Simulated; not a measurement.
## Single-point calculation of Al15Ru16Pb (part 1 of 2)

The run: single-point calculation of Al15Ru16Pb (slab, 32 atoms in the cell). Method and program: DFT PBE, scalar-relativistic, plane waves, PAW, no spin polarisation.

The structure derives from an entry of the Crystallography Open Database. It belongs to a series of runs on one base structure; here: Pb in place of Al. Figures and captions count atoms from 1; the log counts them from 0 in places.

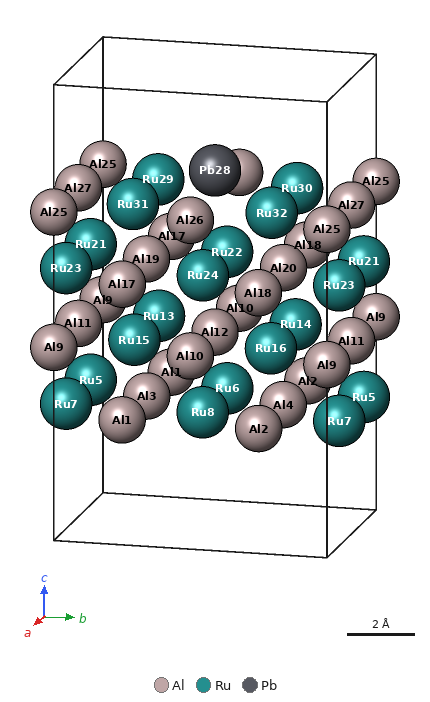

Figure 1. The structure as given in the input (spheres-only view of the cell of the calculation, with the vacuum cut short, seen slightly off an axis; atoms are numbered from 1 in the order of the input). An atom can appear more than once, as a periodic image.

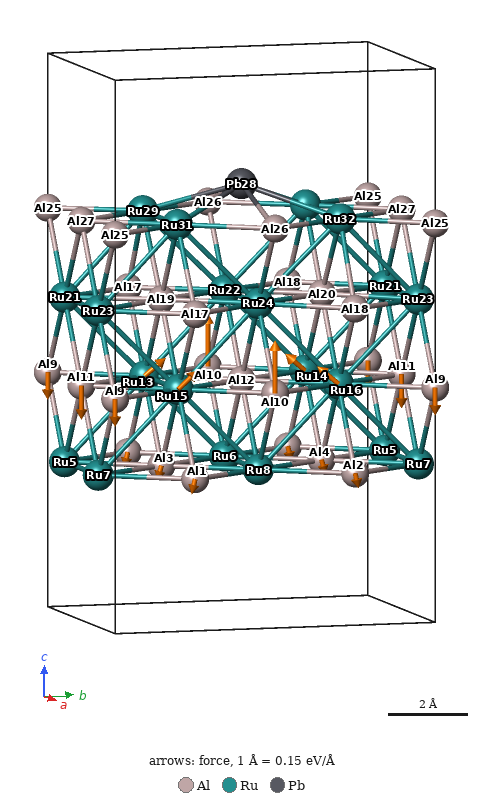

Figure 2. Forces on the atoms as orange arrows (ball-and-stick view of the cell of the calculation, with the vacuum cut short, seen slightly off an axis; atoms are numbered from 1 in the order of the input); the smallest are left out. The largest act on Al10 (0.20 eV/Å); Al11 (0.13 eV/Å); Al9 (0.11 eV/Å); Ru13, Ru14, Ru15, Ru16 (0.11 eV/Å). The geometry is not a stationary point of this energy.

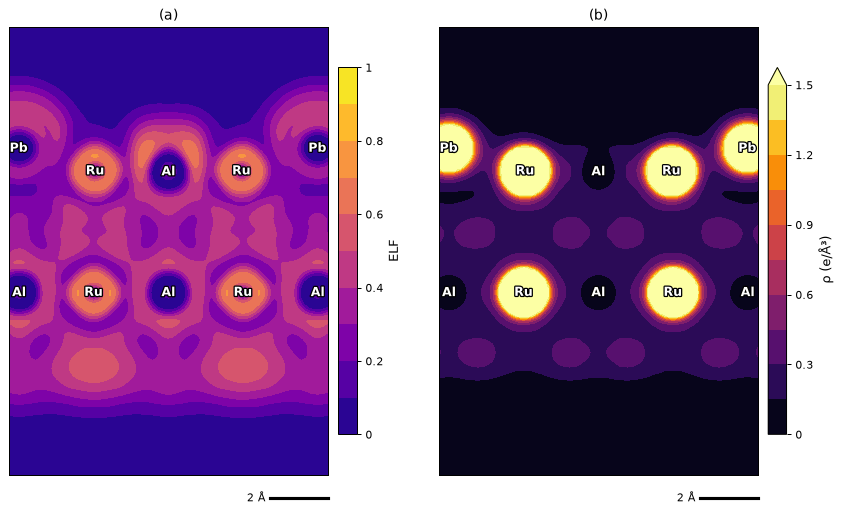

Figure 3. (a) ELF; (b) valence pseudo-density on the (110) plane of the calculation cell, a cut from vacuum to vacuum. The section cuts through Al, Ru and Pb sites. Al–Ru (2.54 Å): ρ is about 0.4 e/Å³ halfway; the ELF is about 0.40 at the midpoint (no localised pair between them). Ru–Pb (2.76 Å): the density is about 0.36 e/Å³ at the midpoint; the ELF is about 0.30 at the midpoint; no shared electron pair. Al–Ru (2.59 Å): ρ is about 0.36 e/Å³ halfway; the ELF is about 0.35 at the midpoint; no localised pair between them. The density dies away to nearly zero in the vacuum. The strong features right at Ru lie inside the PAW spheres (semicore, d or f shells) and say nothing about bonding. Core electrons are frozen (PAW), so the fields are smoothed inside the atomic spheres.

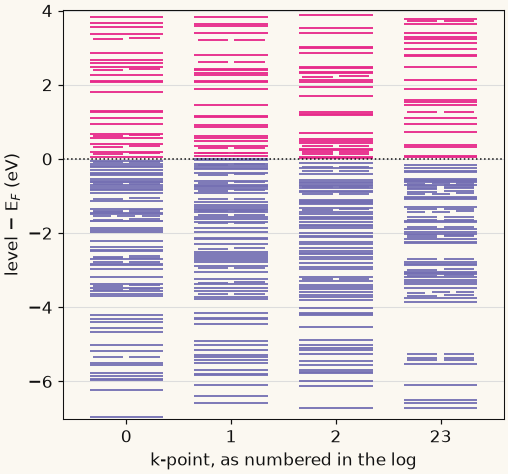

Figure 4. Kohn–Sham levels near the Fermi level (dotted) at the few k-points that the log prints; levels within 0.02 eV of each other stand side by side. The system is metallic on the full mesh.

The input and output of the run follow.

## Input file
```yaml
crystal:
  lattice:
    - [5.9832, 0.0, 0.0]
    - [0.0, 8.46152258, 0.0]
    - [0.0, 0.0, 23.346141805]
  atoms:
    - { symbol: Al, position: [0.0, 0.25, 0.364085855] }
    - { symbol: Al, position: [0.0, 0.75, 0.364085855] }
    - { symbol: Al, position: [0.5, 0.25, 0.364085855] }
    - { symbol: Al, position: [0.5, 0.75, 0.364085855] }
    - { symbol: Ru, position: [0.25, 0.0, 0.364085855] }
    - { symbol: Ru, position: [0.25, 0.5, 0.364085855] }
    - { symbol: Ru, position: [0.75, 0.0, 0.364085855] }
    - { symbol: Ru, position: [0.75, 0.5, 0.364085855] }
    - { symbol: Al, position: [0.0, 0.0, 0.4546952815] }
    - { symbol: Al, position: [0.0, 0.5, 0.4546952815] }
    - { symbol: Al, position: [0.5, 0.0, 0.4546952815] }
    - { symbol: Al, position: [0.5, 0.5, 0.4546952815] }
    - { symbol: Ru, position: [0.25, 0.25, 0.4546952815] }
    - { symbol: Ru, position: [0.25, 0.75, 0.4546952815] }
    - { symbol: Ru, position: [0.75, 0.25, 0.4546952815] }
    - { symbol: Ru, position: [0.75, 0.75, 0.4546952815] }
    - { symbol: Al, position: [0.0, 0.25095214, 0.5442906031] }
    - { symbol: Al, position: [0.0, 0.74904786, 0.5442906031] }
    - { symbol: Al, position: [0.5, 0.2490958213, 0.5459670418] }
    - { symbol: Al, position: [0.5, 0.7509041787, 0.5459670418] }
    - { symbol: Ru, position: [0.2504603601, 0.0, 0.5439840237] }
    - { symbol: Ru, position: [0.2539969463, 0.5, 0.5456086344] }
    - { symbol: Ru, position: [0.7495396399, 0.0, 0.5439840237] }
    - { symbol: Ru, position: [0.7460030537, 0.5, 0.5456086344] }
    - { symbol: Al, position: [0.0, 0.0, 0.6343005341] }
    - { symbol: Al, position: [0.0, 0.5, 0.6348713616] }
    - { symbol: Al, position: [0.5, 0.0, 0.6347641534] }
    - { symbol: Pb, position: [0.5, 0.5, 0.6692385842] }
    - { symbol: Ru, position: [0.2428981126, 0.2458703955, 0.6351973147] }
    - { symbol: Ru, position: [0.2428981126, 0.7541296045, 0.6351973147] }
    - { symbol: Ru, position: [0.7571018874, 0.2458703955, 0.6351973147] }
    - { symbol: Ru, position: [0.7571018874, 0.7541296045, 0.6351973147] }
basis:
  ecutwfc: 420.0
  fft_grid_basis: typed
kpoints:
  mp_grid: { grid: [10, 7, 1] }
hamiltonian:
  xc: pbe
  pseudopotentials: { kind: paw }
scf:
  occupations: { method: gaussian, width: 0.1 }
output:
  forces: true
  eigenvalues: true
  band_densities:
    - { e_range: [-2.0, -1.0] }
    - { e_range: [-1.0, -0.5] }
    - { e_range: [-0.5, -0.25] }
    - { e_range: [-0.25, 0.0] }
    - { e_range: [0.0, 0.25] }
    - { e_range: [0.25, 0.5] }
    - { e_range: [0.5, 1.0] }
    - { e_range: [1.0, 1.5] }
  band_residual_tolerance: 1.0e-05
  write_potential: true
  elf: true
  write_density: true
  volumetric_format: npy
efield:
  axis: 3
  dipole_correction: true
  ramp_width: 0.04
checkpoint:
  read: start.run
  write: ck
  compress: false
  write_wavefunctions: false
  write_every: 100000
```

Command:
```bash
dft run input.yaml --threads 4 --pin off --max-ram 8847MiB --backend cpu --events-out ev --progress --plain --runs-dir out
```

## Output
```
Engine: dft, aarch64-unknown-linux-gnu
Pseudopotentials: kind: paw
Pseudopotential: Al, paw, valence charge 3, recommended cutoff 420 eV (normal), Al.paw
Pseudopotential: Ru, paw, valence charge 16, recommended cutoff 420 eV (normal), Ru.paw
Pseudopotential: Pb, paw, valence charge 14, recommended cutoff 420 eV (normal), Pb.paw
Functional definition: PBE
  parameter kappa = 0.804
  parameter beta = 0.06672455060314922
  exchange = pbe_x(kappa = kappa, mu = beta*pi^2/3)
  correlation = pbe_c(beta = beta)
Crystal: 32 atoms, lattice volume = 1181.945 Å³
Basis set: ecut = 420 eV, 23009 PW (Γ), exchange–correlation on 80×120×320 points (8 copies of the dense FFT grid, shifted against one another)
Bands: 190, of which v1, the nominal top of the filled ones, is band 158 counted from 1 (157 counted from 0)
Symmetry: 4 space group operations
Space group: Pmm2 (ITA 25), of the structure as read, at distance tolerance 1.1e-4 Å
k-points: 24 of 70
Non-local potential: Al, projectors of the file, l = 0: 2, l = 1: 2, l = 2: 1
Non-local potential: Ru, projectors of the file, l = 0: 3, l = 1: 2, l = 2: 2, l = 3: 1
Non-local potential: Pb, projectors of the file, l = 0: 2, l = 1: 2, l = 2: 2, l = 3: 2
PAW form: soft (Blöchl's): semilocal exchange-correlation on the pseudo side does not see the compensation charge
PAW one-centre angular grid: Al, 110 points (default); XC on 64 Gauss nodes
PAW one-centre angular grid: Ru, 590 points (default); XC on 64 Gauss nodes
PAW one-centre angular grid: Pb, 590 points (default); XC on 64 Gauss nodes
Initial density: read from a saved state, or passed on in memory by an earlier SCF of this step, an earlier step, the calling program or the single point that the run made first
Stability of the state it starts from, as read at its close in the unpolarized treatment: not read negative (Ritz values of 1 − χ₀K, real part plus size of imaginary part, from 1.1 to 2.3, by its mixing steps under the symmetry group of the SCF that read it)
Initial wavefunctions: pseudopotential atomic-orbital guess
Functional: x = pbe(κ = 0.804, μ = 0.2195149727645171), c = pbe(β = 0.06672455060314922)
iter 1 solved again at ethr=6.16e-6 eV; its pass at ethr=3.10e-3 eV (dr2=1.94e-2 eV) is discarded
SCF iter   1: F=—  HF=-114033.690214 eV  |F-HF|=—  |Δ(HF+E_count)|=         —  Δρ=1.12e-3  dr2=2.18e-2  ethr=6.16e-6  p=0.044 e·Å  D=6.73e-3 V/Å  ΔV_dip=-0.16 eV  dr2_dipole=3.93e-3  V_vac-E_F(+/−)=4.55/4.70 eV  ⟨swp⟩=3.8  Hψ=32658  notcnv=0
efield: sawtooth ramp at fractional position 0.9800 (handed on by an earlier solve), width 0.0400; the density the first Hamiltonian is built on has a dipole p = 0.044 e·Å; the dipole correction subtracts the counter field D = 6.73e-3 V/Å, which shifts the + side's vacuum level by -0.16 eV against the − side's; the planar-averaged density in the ramp window peaks in size at 2.2e-6 e/Å³
preconditioner: auto → LDOS  [metal: Δε(μ)=0.008 eV  Ē_g=5.713 eV  σ=0.100 eV  W_gap=0.04  n_scr=196 (ndim 8)  ℏωp=14.8 eV  f_vac=0.550  D(μ)=31.28/eV (n_scr^D=196)  β→1.0]
SCF iter   2: F=—  HF=-114033.688365 eV  |F-HF|=—  |Δ(HF+E_count)|=   1.85e-3  Δρ=5.68e-4  dr2=2.26e-3  ethr=6.16e-6  p=0.044 e·Å  D=6.78e-3 V/Å  ΔV_dip=-0.16 eV  dr2_dipole=3.78e-5  V_vac-E_F(+/−)=4.54/4.70 eV  ⟨swp⟩=2.4  Hψ=7590  notcnv=0
SCF iter   3: F=—  HF=-114033.687959 eV  |F-HF|=—  |Δ(HF+E_count)|=   4.06e-4  Δρ=1.74e-4  dr2=2.94e-4  ethr=7.18e-7  p=0.044 e·Å  D=6.77e-3 V/Å  ΔV_dip=-0.16 eV  dr2_dipole=3.93e-6  V_vac-E_F(+/−)=4.54/4.70 eV  ⟨swp⟩=2.4  Hψ=8342  notcnv=0
SCF iter   4: F=—  HF=-114033.687896 eV  |F-HF|=—  |Δ(HF+E_count)|=   6.25e-5  Δρ=3.82e-5  dr2=2.74e-5  ethr=9.33e-8  p=0.044 e·Å  D=6.74e-3 V/Å  ΔV_dip=-0.16 eV  dr2_dipole=2.86e-6  V_vac-E_F(+/−)=4.54/4.70 eV  ⟨swp⟩=2.7  Hψ=7714  notcnv=0
SCF iter   5: F=—  HF=-114033.687618 eV  |F-HF|=—  |Δ(HF+E_count)|=   2.78e-4  Δρ=1.31e-5  dr2=3.68e-6  ethr=8.70e-9  p=0.044 e·Å  D=6.74e-3 V/Å  ΔV_dip=-0.16 eV  dr2_dipole=3.33e-7  V_vac-E_F(+/−)=4.54/4.70 eV  ⟨swp⟩=2.3  Hψ=7550  notcnv=0
SCF iter   6: F=—  HF=-114033.687622 eV  |F-HF|=—  |Δ(HF+E_count)|=   4.01e-6  Δρ=4.61e-6  dr2=3.42e-7  ethr=1.17e-9  p=0.044 e·Å  D=6.73e-3 V/Å  ΔV_dip=-0.16 eV  dr2_dipole=8.79e-10  V_vac-E_F(+/−)=4.54/4.70 eV  ⟨swp⟩=2.2  Hψ=6824  notcnv=0
SCF iter   7: F=-114033.687623 eV  HF=-114033.687623 eV  |F-HF|=1.48e-7  |Δ(HF+E_count)|=   4.86e-7  Δρ=1.39e-6  dr2=3.58e-8  ethr=3.17e-11  p=0.044 e·Å  D=6.72e-3 V/Å  ΔV_dip=-0.16 eV  dr2_dipole=2.23e-11  V_vac-E_F(+/−)=4.54/4.70 eV  ⟨swp⟩=33.8  Hψ=44076  notcnv=0
SCF 1 converged in 7 iterations: F = -114033.687623 eV  dr2 = 3.58e-8
  greatest PAW one-centre occupation: 0.999 electrons in one spin orbital (limit 2), on the Ru atom at site 7 (counted from 0), in its partial waves of l = 0
WARN: The output density's exchange-correlation potential varies sharply where the density is thin. Do not read a vacuum level from v_tot or v_xc, or from such a field of the output density. On a cell that repeats whose density bears no net charge and no dipole along the vacuum's axis use v_es (v_loc + v_h of the components); under efield.dipole_correction with no amplitude use v_es + v_field, which holds any external_charges[].barrier, or the levels of the report's work_function block, which leave it out; under a non-zero efield.amplitude the vacuum is tilted and has no level; on a cell that repeats and bears such a dipole with no correction it is tilted too, and efield.dipole_correction with no amplitude gives each side of its ramp a level where efield: is served; in a cell that repeats whose density bears a net charge (total_charge, or a fill off its count) it is curved and has none; of a slab under crystal.periodic whose density bears no net charge use v_es, which has a level on each side, short of where the two are joined; of another it falls or rises all the way out and has none; of a slab beside external_charges read slab_vacuum_level instead, which it has where they leave it neutral. The grid or the basis barely resolves most such structure, and the values can differ between equally converged runs; as a rule a tighter scf.convergence.dr2_threshold does not remove it. Where the density itself ripples (under the LDA too) a higher basis.ecutwfc lessens it. The files hold the spikes' plane waves up to the density's cutoff. Files: v_tot_of_output_density and the like, and their columns of v_z.tsv (output.write_potential); v_xc_of_output_density and the like, and their columns of v_comp_z.tsv (output.write_potential_components). Measured: with its Gaussian average of σ = 0.25 Å subtracted twice, the exchange-correlation potential is over 0.1 eV at 5 of the grid points where the equally averaged density (valence and model cores) is under 1e-3 e/Å³, and 0.139 eV at the most among them, at an averaged density of 7.5e-9 e/Å³. The input density's (outcome.potential() and, of a run that writes arrays, v_tot and v_xc) is over 0.1 eV, so measured, at 264 points of its own thin density, 0.155 eV at the most. See output.write_potential in the manual, Limitations
SCF converged after 7 iterations
Free energy (F): -114033.687623 eV
Harris-Foulkes:  -114033.687623 eV  (|F-HF|=1.48e-7)
Internal energy: -114033.531281 eV  (E = F + TS)
E sigma→0 (E₀):  -114033.609452 eV
Entropy (-TS):   -0.156342 eV (-4.886 meV/atom)
Fermi energy:    3.198067 eV
Dipole field:    D = 0.006726 V/Å  (p = 0.043936 e·Å, saw-weighted, corrected)
Work function:   Φ+ = 4.5441 eV   Φ− = 4.7012 eV
Levels:          The Fermi level and band energies are counted from a zero that moves with the ramp; work functions are not
--- Per-component energies (eV) ---
  E_band       = -5945.679293
  E_kinetic    = 8923.542336
  E_local      = -307018.729133  (includes V_loc(G=0)·N_el)
  E_nonlocal   = 6024.813731
  E_hartree    = 147247.918920
  E_xc         = -3870.463469
  E_vxc        = -4399.605720  (∫ρ·V_xc dr)
  E_paw        = -72811.397054  (= ΣΔE_a)
  E_vpaw       = -3971.258739  (= ΣTr[D̂ρ^β])
  E_aug_tail   = -0.002760  (compensation charges beyond the density's cutoff)
  E_efield     = 0.000148  (sawtooth field / dipole correction)
  E_vefield    = -0.293308  (∫n·V_field dr)
  E_ewald      = 107470.786001
  E_smearing   = -0.156342  (= −TS)
  E_closure    = 0.000000  (closes the sum)
  Σ components = -114033.687623   (vs F -114033.687623, Δ=0.00e0)
```

The run behind this (32 atoms in its input) took 5.5 min of wall time on 4 threads of Arm Neoverse V2, with a peak memory of 6.1 GiB. The host was shared, so the time is rough. The program was a development build.
